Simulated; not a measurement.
# SiH4O: single-point calculation

System: SiH4O.
Method: RKS CAM-B3LYP-D4/def2-TZVPP.

The geometry comes from this level: PBE0-D4/def2-TZVP.

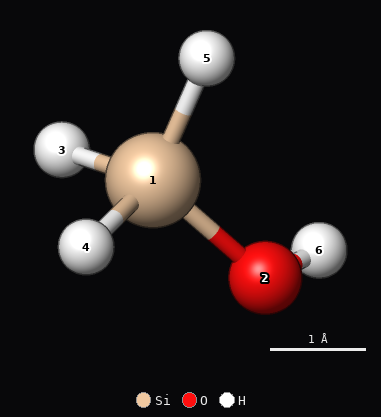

The structure as given in the input (ball-and-stick view, seen at a tilt; atoms are numbered from 1 in the order of the input). Bond lengths as drawn: H–O 0.96 Å, H–Si 1.48 to 1.49 Å and O–Si 1.65 Å.

Summary

```json
{"quantity": "outcome", "value": "converged"}
{"quantity": "total energy", "value": "−9991.5792 eV"}
{"quantity": "mean-field energy", "value": "−9991.5265 eV"}
{"quantity": "dispersion energy", "value": "−0.0527 eV"}
{"quantity": "SCF solution under orbital rotations", "value": "stable"}
{"quantity": "hardware", "value": "4 threads of Arm Neoverse V1, 23 GiB of memory available, shared host"}
{"quantity": "wall time", "value": "0.7 s (CPU time 2.2 s)"}
{"quantity": "peak memory", "value": "0.47 GiB"}
```

Input file
```yaml
crystal:
  periodic: [false, false, false]
  atoms:
    - {symbol: Si, position_ang: [-1.251216, -0.931350, 0.327140]}
    - {symbol: O, position_ang: [-0.471827, 0.498502, 0.578248]}
    - {symbol: H, position_ang: [-2.600501, -0.724903, -0.267796]}
    - {symbol: H, position_ang: [-0.400195, -1.698321, -0.610558]}
    - {symbol: H, position_ang: [-1.422236, -1.694069, 1.594488]}
    - {symbol: H, position_ang: [-0.879295, 1.133295, 1.168122]}
basis:
  gaussian: {orbitals: def2-TZVPP}
hamiltonian: {xc: {name: CAM-B3LYP}, dispersion: d4}
```

Run as:
```bash
dft run in.yaml --threads 4 --pin off --events-out ev --progress --plain --max-ram 9574MiB
```

What the program printed
```
Functional definition: CAM-B3LYP
  name "CAM-B3LYP"
  cite "Yanai, Tew & Handy, Chem. Phys. Lett. 393, 51 (2004) doi:10.1016/j.cplett.2004.06.011"
  cite "Iikura, Tsuneda, Yanai & Hirao, J. Chem. Phys. 115, 3540 (2001) doi:10.1063/1.1383587"
  cite "Becke, Phys. Rev. A 38, 3098 (1988) doi:10.1103/PhysRevA.38.3098"
  cite "Lee, Yang & Parr, Phys. Rev. B 37, 785 (1988) doi:10.1103/PhysRevB.37.785"
  cite "Vosko, Wilk & Nusair, Can. J. Phys. 58, 1200 (1980) doi:10.1139/p80-159"
  parameter alpha = 0.19
  parameter beta = 0.46
  parameter omega = 0.33/bohr
  parameter ac = 0.81
  # Exact exchange under (alpha + beta erf(omega r))/r, Becke's under what is left of 1/r.
  exchange = (1 - alpha - beta)*b88_x + beta*b88_x_sr(omega) + alpha*exact_x + beta*exact_x_lr(omega)
  correlation = (1 - ac)*vwn5_c + ac*lyp_c
678 factors; their error is unknown
177 factors; integrals over basis functions are off by at most 1.3e-5 eV
mean field evaluation 1: about -9987.6650 eV, gradient 5.0e1 eV
mean field evaluation 2: about -9983.7704 eV, gradient 6.9e1 eV
mean field evaluation 4: about -9991.5135 eV, gradient 5.3e-1 eV
mean field evaluation 8: about -9991.5264 eV, gradient 1.6e-1 eV
mean field -9991.52640288 eV, -367.1818228060 hartree, gradient 8.3e-5 eV, S^2 0.000000; 0 other end points of the search recorded, 0 dependent functions left out
reference -9991.52650482 eV, -367.1818265522 hartree; 13, 13 occupied and 116, 116 virtual orbitals, 678 factors
Total energy: -9991.57921046 eV, -367.1837634486 hartree
```
